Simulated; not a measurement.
# A sum rule for KI

KI in the cubic space group Fm3̄m, with a = 7.066 Å. The response was computed with PBEsol, from independent transitions between the bands, on a mesh of 8 × 8 × 8 k-points with the bands interpolated in between, with Gaussian lines of 0.17 eV full width.

By the Kramers–Kronig relation, ε₂ at all energies fixes ε₁ at zero, which with the ions held still is ε∞.

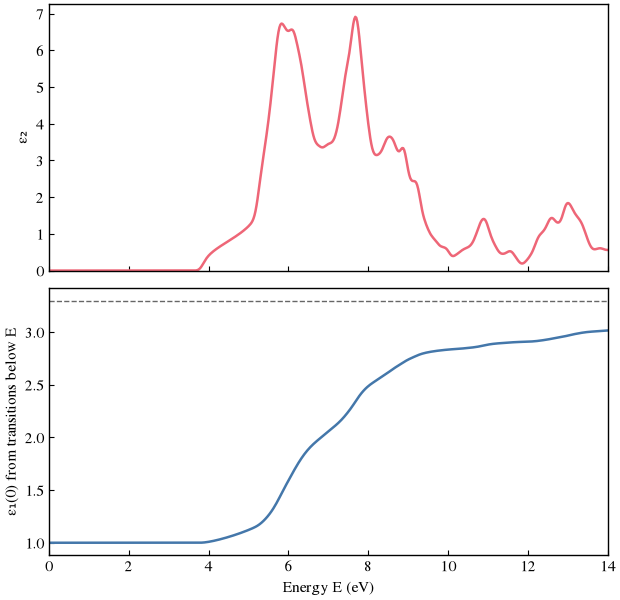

The lower curve adds up the transitions by ε₁(0) = 1 + (2/π) ∫ ε₂(E)/E dE, from zero to the energy on the axis. The dashed line marks where the run's own curve of ε₁ starts, 3.30. Half of what exceeds 1 is reached at 7.3 eV; transitions above 10 eV add 0.47. The integral ends at 3.01; the missing 0.28 belongs to transitions beyond the plot. Weighted with E instead of 1/E, the same integral counts electrons: up to 14 eV it comes to 7.3 electrons for each KI.

Local fields, left out here, as a rule lower ε∞. Excitons are missing, so measured absorption is stronger near its onset. Since PBEsol tends to underestimate gaps, a measured ε∞ is probably lower. Spin–orbit coupling, sizeable for I, isn't included.

The run (SCF, optical response and bands, PBEsol, KI, 2 atoms, k-mesh 6×6×6, cutoff 420 eV, dense mesh 8×8×8) took 17 s on 4 threads of Arm Neoverse N1, shared host.
